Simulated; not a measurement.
# The substitutional impurity Se_F in MgF2 (P4_2/mnm) at charge +1, part 2 of 2

How does the lattice of MgF2 (P4_2/mnm) respond to Se_F at charge +1, and which states lie at the filling edge? The model is a cell of 72 host atoms with 1 F taken out and 1 Se put in.

Plane-wave PAW DFT, PBEsol; relaxation and single points of a defect supercell at fixed charge in a uniform background.

So far: Set-up; Geometry, PBEsol.

### 2. Geometry, PBEsol (continued)

Level of this step: plane-wave PAW DFT, PBEsol; relaxation of all atoms of a defect supercell at fixed charge in a uniform background; PAW set soft_1.

The steps of the relaxation:

```
step  energy less that of the first step (eV)  largest force component (eV/Å)
   1                                   0.0000                          8.5347
   2                                  -3.8762                          3.1290
   3                                  -5.4569                          0.8333
   4                                  -5.6786                          0.5743
   5                                  -5.8197                          0.2084
   6                                  -5.8438                          0.1118
   7                                  -5.8818                          0.2542
   8                                  -5.8781                          0.6339
   9                                  -5.9653                          0.3067
  10                                  -6.0637                          0.3910
  11                                  -6.1763                          0.2883
  12                                  -6.1915                          1.3082
  13                                  -6.0515                          1.0759
  14                                  -6.2878                          0.4960
  15                                  -6.2934                          0.1506
  16                                  -6.2902                          0.1650
  17                                  -6.3162                          0.0471
  18                                  -6.3164                          0.0836
  19                                  -6.3171                          0.0108
  20                                  -6.3171                          0.0109
```

Relaxation steps 8, 13, 16 were tried and not accepted.

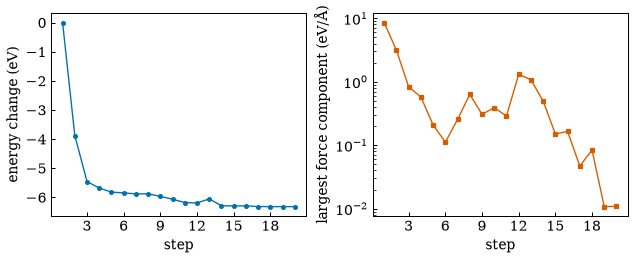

Energy and largest force along the relaxation.

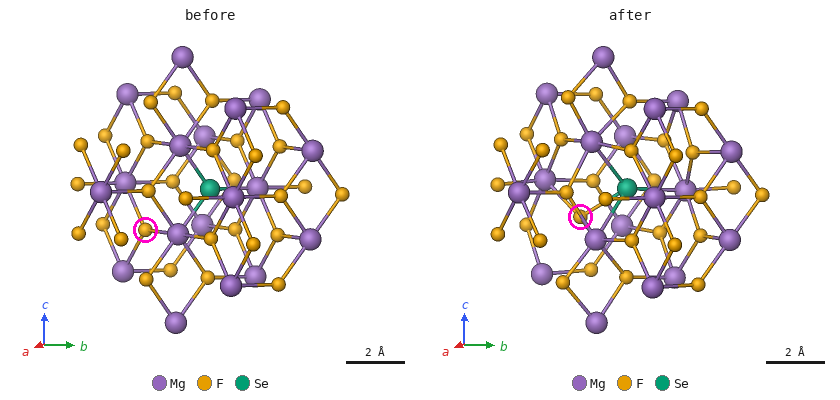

Before and after: the atoms that start within 5 Å of the centre. F9, which moves most, is ringed if it is among them.

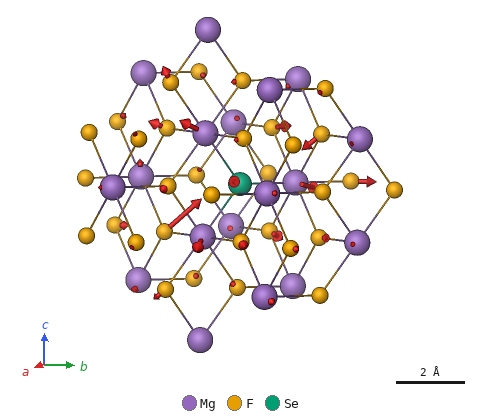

Displacements in the relaxation from the typed sites near the centre, exaggerated, the mean shift taken out; the longest in the cell stands for 0.71 Å.

The atoms that moved most (Å, from the sites as typed, ahead of the random displacement, the mean shift of all atoms taken out):

```
atom      dx      dy      dz  length
  F9  -0.006   0.519   0.483   0.709
Mg25  -0.458   0.203  -0.102   0.511
Mg62   0.440   0.007  -0.139   0.461
Mg68   0.271  -0.255   0.156   0.403
 F35  -0.279   0.194   0.013   0.340
 F30  -0.052   0.306  -0.002   0.310
 F33   0.040  -0.232  -0.199   0.308
Se28  -0.261  -0.145   0.015   0.299
```

The largest force component ends at 0.0109 eV/Å, within the tolerance of 0.02 eV/Å. The energy fell by 6.32 eV, counted from the randomly displaced start.

Neighbours of Se28 at the end:

```
atom  distance (Å)
  F9         1.983
Mg25         2.382
Mg68         2.434
Mg62         2.454
 F33         2.600
 F48         2.811
 F15         2.862
 F35         2.915
 F29         2.934
```

Among the atoms that came to bonding distance: F9–Se28 1.98 Å (from 2.82).

### 3. Levels and charges at this geometry

Defect states can disperse in a cell of this size, so the energy is taken again at a 2×2×2 shifted mesh, on the relaxed structure. This run also reports how far each state near the gap is spread.

The sampling is now a 2×2×2 shifted mesh.

qp1.point/input.yaml

```yaml
crystal:
  checkpoint: "../qp1.relax_smeared.run"
  host: checkpoint
total_charge: 1
basis:
  ecutwfc: 420
  xc_grid: 2
hamiltonian:
  xc: pbesol
  pseudopotentials: { kind: paw, paw: { folder: soft_1 }, xc_functional: pbe }
kpoints:
  mp_grid: { grid: [2, 2, 2], shift: [0.5, 0.5, 0.5] }
scf:
  occupations: { method: fermi_dirac, width: 0.01 }
  max_iter: 60
output:
  forces: true
  eigenvalues: true
  charged_corrections:
    epsilon: [2.03, 2.03, 2.06]
    static_epsilon: [5.73, 5.73, 4.84]
    defect_position: [0.401731, 0.598269, 0.5]
  eigenstates: { localisation: true }
  populations: true
  band_densities: [{ bands: [v1, v1] }, { bands: [c1, c1] }]
  write_density: true
  write_potential: true
  volumetric_format: npy
  elf: true
checkpoint:
  read: "../qp1.relax_smeared.run"
  write: "../qp1.point.run"
  compress: false
  write_wavefunctions: false
  write_every: 100000
```

Command:

```console
$ dft run input.yaml --threads 4 --pin off --max-ram 15073MiB --backend cpu --events-out ev --progress --plain --runs-dir out
```

Numbers of over 12 decimals in the logs are rounded to 6 here.

The program printed:

```text
[...]
crystal.checkpoint: the structure is that of <dir>, a `relax` run, at its step 20: its result, under pbesol at a charge of 1 e; 72 atoms read, 0 with a starting moment; crystal.structure_sha256 for this input is
[...]
Crystal: 72 atoms, lattice volume = 791.292 Å³
Basis set: ecut = 420 eV, 15483 PW (Γ), exchange–correlation on 128×128×128 points (8 copies of the dense FFT grid, shifted against one another)
Bands: 364, of which v1, the nominal top of the filled ones, is band 292 counted from 1 (291 counted from 0)
Symmetry: 1 space group operations
[...]
k-points: 4 of 8 (time reversal used)
[...]
SCF iter   3: F=-89054.378836 eV  HF=-89054.378836 eV  |F-HF|=1.00e-8  |Δ(HF+E_count)|=   3.71e-7  Δρ=3.90e-6  dr2=6.07e-8  ethr=1.71e-11  ⟨swp⟩=11.5  Hψ=10319  notcnv=0
SCF 1 converged in 3 iterations: F = -89054.378836 eV  dr2 = 6.07e-8
[...]
SCF converged after 3 iterations
Free energy (F): -89054.378836 eV
[...]
Internal energy: -89054.378836 eV  (E = F + TS)
E sigma→0 (E₀):  -89054.378836 eV
Fermi energy:    5.678956 eV
[...]
--- Forces (eV/Å), atoms counted from 1 ---
  atom   1  Mg    -0.00285456    -0.00151248    -0.00093957
  atom   2  Mg    -0.00082993    -0.00021985    -0.00044962
  [... 6 atoms left out ...]
  atom   9  F     -0.00255259    -0.00989632    -0.00816569
  [... 5 atoms left out ...]
  atom  15  F     -0.00129336    -0.00294876     0.00211774
  [... 9 atoms left out ...]
  atom  25  Mg    -0.00180038     0.00740740    -0.00178859
  [... 1 atom left out ...]
  atom  27  F     -0.00119137    -0.00077820    -0.00010618
  atom  28  Se    -0.00821929     0.01189311     0.00387599
  [... 4 atoms left out ...]
  atom  33  F      0.00044576    -0.00040836    -0.00027314
  [... 14 atoms left out ...]
  atom  48  F      0.00129990    -0.00108221    -0.00117883
  [... 13 atoms left out ...]
  atom  62  Mg     0.00798457     0.00025976    -0.00606059
  [... 5 atoms left out ...]
  atom  68  Mg     0.00604972    -0.00346090     0.00696817
  [... 2 atoms left out ...]
  atom  71  F     -0.00094526     0.00157574     0.00073770
  [... 1 atom left out ...]
  max |Σ_I F_I| component: 1.08e-4 eV/Å
[...]
F Makov-Payne    = n/a  (the rows are of the electrons' constant alone; dft place-levels tells what screens the charge)
[...]
--- Band table (eV) ---
[...]
[... further k-points left out ...]
--- Löwdin populations: 72 sites ---
  site symbol       q [e]
     0     Mg      8.3328
     1     Mg      8.3416
  [... 6 atoms left out ...]
     8      F      7.5354
  [... 5 atoms left out ...]
    14      F      7.7701
  [... 9 atoms left out ...]
    24     Mg      8.3715
  [... 1 atom left out ...]
    26      F      7.7710
    27     Se     16.1701
  [... 4 atoms left out ...]
    32      F      7.7137
  [... 14 atoms left out ...]
    47      F      7.7726
  [... 13 atoms left out ...]
    61     Mg      8.3614
  [... 5 atoms left out ...]
    67     Mg      8.3720
  [... 2 atoms left out ...]
    70      F      7.7679
  [... 1 atom left out ...]
  spilling = 0.004246 (of n_electrons = 584.000000)
--- Band densities, each state counted as filled ---
  window                                       electrons  max residual (eV)  cut levels
  bands: [v1, v1]                               2.000000             1.8e-9           0
  bands: [c1, c1]                               2.000000             2.4e-4           0
```

It took 82 s on 4 threads of Arm Neoverse V1, shared host; peak memory 4.9 GiB.

In the SCF lines HF is the Harris–Foulkes energy and dr2 the Hartree energy of the density residual, in eV; the loop may stop once dr2 is under the threshold and the program's other checks hold. Hψ counts applications of the Hamiltonian.

Under PBEsol at a 2×2×2 shifted mesh the largest force component on this structure is 0.01 eV/Å.

States next to the filling edge at the first k-point, on the run's own zero (eigenstates.tsv). The participation number counts the atoms that a state is spread over, of 72; bands count from 0.

```
spin  band  energy (eV)  occupation  participation  largest share on  share
both   286        2.216        2.00           16.6               F39   0.18
both   287        2.262        2.00           15.9               F59   0.18
both   288        2.290        2.00           22.4               F21   0.10
both   289        2.432        2.00           23.7               F59   0.09
both   290        4.343        2.00            2.9              Se28   0.57
both   291        4.793        2.00            2.3              Se28   0.65
both   292        6.564        0.00            2.7              Se28   0.57
both   293       10.019        0.00           67.6               Mg1   0.03
both   294       11.083        0.00           42.5               Mg1   0.07
both   295       11.283        0.00           56.1               F60   0.03
both   296       11.341        0.00           54.9              Mg50   0.04
```

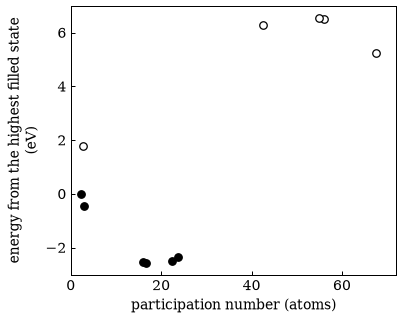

States next to the filling edge at the first k-point: energy against spread. Filled marks are occupied, open marks empty.

Under PBEsol at the first k-point of a 2×2×2 shifted mesh, the highest filled state is spread over 2 of 72 atoms, and the lowest empty one, 1.77 eV above it, is spread over 3 of 72 atoms.

Löwdin populations of the atoms near the centre, and their excess over far atoms of the same element, which can also hold differences between inequivalent host sites (the log counts sites from 0):

```
atom  distance from the centre (Å)  electrons  excess
Se28                          0.30     16.170       -
  F9                          2.14      7.535  -0.239
Mg62                          2.33      8.361   0.020
Mg68                          2.36      8.372   0.031
Mg25                          2.47      8.371   0.030
 F33                          2.52      7.714  -0.060
 F48                          2.70      7.773  -0.002
 F71                          2.84      7.768  -0.006
```

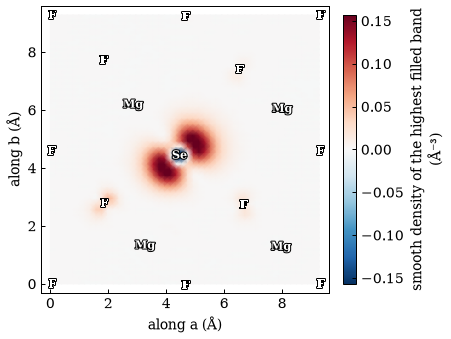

Smooth density of the highest filled band in the ab plane at fractional z = 0.500, through the centre, with atoms of Mg and F and Se within 0.45 Å of it.

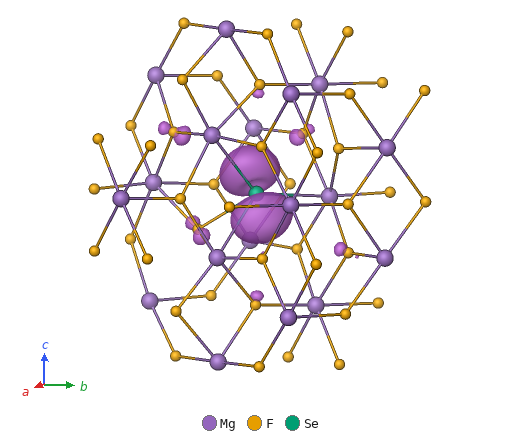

Surfaces of smooth density of the highest filled band = ±0.12 Å⁻³, which hold about 50 % of the integral of its size. The two colours are the two signs. Atoms within 5.5 Å of the centre are drawn.

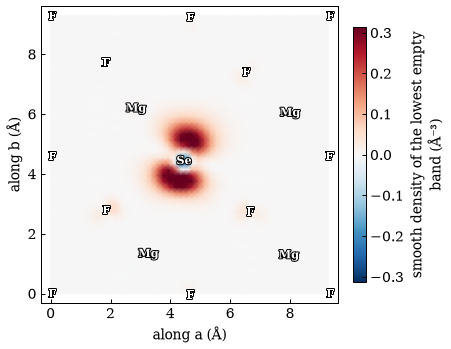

Smooth density of the lowest empty band in the ab plane at fractional z = 0.500, through the centre, with atoms of Mg and F and Se within 0.45 Å of it.

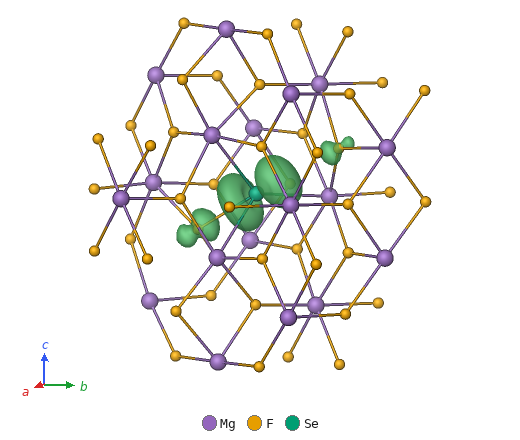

Surfaces of smooth density of the lowest empty band = ±0.14 Å⁻³, which hold about 50 % of the integral of its size. The two colours are the two signs. Atoms within 5.5 Å of the centre are drawn.

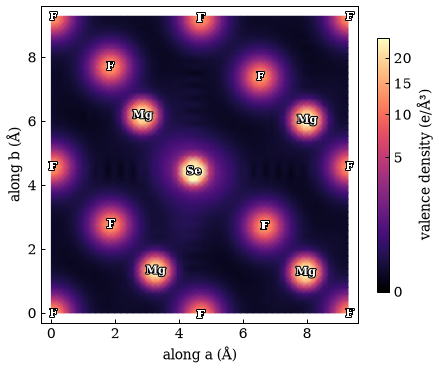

Valence density in the ab plane at fractional z = 0.500, through the centre, with atoms of Mg and F and Se within 0.45 Å of it. It is the smooth field of the valence electrons, not physical close to the nuclei. The colour scale is stretched toward low values.

From the caveats of place-levels on the PBEsol run of this state at a 2×2×2 shifted mesh, each cut to its opening words:

- charge +1: the far atoms show a dipole or second moment of the defect's charge, for which the correction takes or leaves out 0.054 eV: further moments aren't read, and [...]
- charge +1: its displacements don't fall off away from the defect: farther atoms stand 0.079 Å off the host's places

### 4. Results

| Quantity | Value |
| --- | --- |
| charge | +1 |
| total moment | none, the run has no spin polarisation |
| energy over the lowest state of this charge, uncorrected | 0.05 eV |
| energy gained in the first finished relaxation of this state as set up | 6.32 eV, from the randomly displaced start |
| largest displacement from the ideal sites | 0.71 Å |
| neighbours of Se28 | F 1.98, Mg 2.38, Mg 2.43, Mg 2.45, F 2.60, F 2.81, F 2.86 Å |
| correction by place-levels, image charge and alignment (PBEsol) | 0.61 eV |
| move of Se28 off its site | 0.30 Å |
| highest filled state at the first k-point | spread over 2 of 72 atoms |
| lowest empty state at the first k-point | 1.77 eV above it, spread over 3 of 72 atoms |

In words: At charge +1 the cell relaxes by 6.32 eV from its start (a figure that depends in part on that start) in its first finished relaxation; after the last one (PBEsol) atoms stand up to 0.71 Å from the ideal sites; at the first k-point the highest filled state is spread over 2 of 72 atoms and the lowest empty one lies 1.77 eV above it. place-levels (PBEsol) holds charge +1 at 2 μB (lowest) and 0 μB (0.01 eV over the lowest), and puts (+1/0) at 2.16 eV above the valence top, with a gap of 6.89 eV. Another run of this charge, with another spin or start, lies 0.05 eV lower under PBEsol at a 2×2×2 shifted mesh, a margin that sampling or further relaxation can turn. The energy fell by 6.317 eV from the randomly displaced start; against the sites as typed, F9 ends farthest off, by 0.71 Å, once the mean shift is taken out. Fixed occupations did not converge here, and a width of 0.01 eV did. Keep in mind: PBEsol makes the gap too small and tends to spread out bound carriers.

[Logs are printed without paths, hosts, clocks, repeated set-up lines and the standing remarks that a program may print on its own settings, such as how far it seeks lower states.]

[Hosts, paths, dates, database ids (printed as entryN), source tags and the programs' standing remarks are cut or masked in the printed files.]

[A defect's name tells the site on which it was built; relaxed atoms can leave that site.]

[For some hosts the program warned that the k-mesh of the response run may be too coarse for force constants and the static dielectric constant; such warnings are not shown here.]
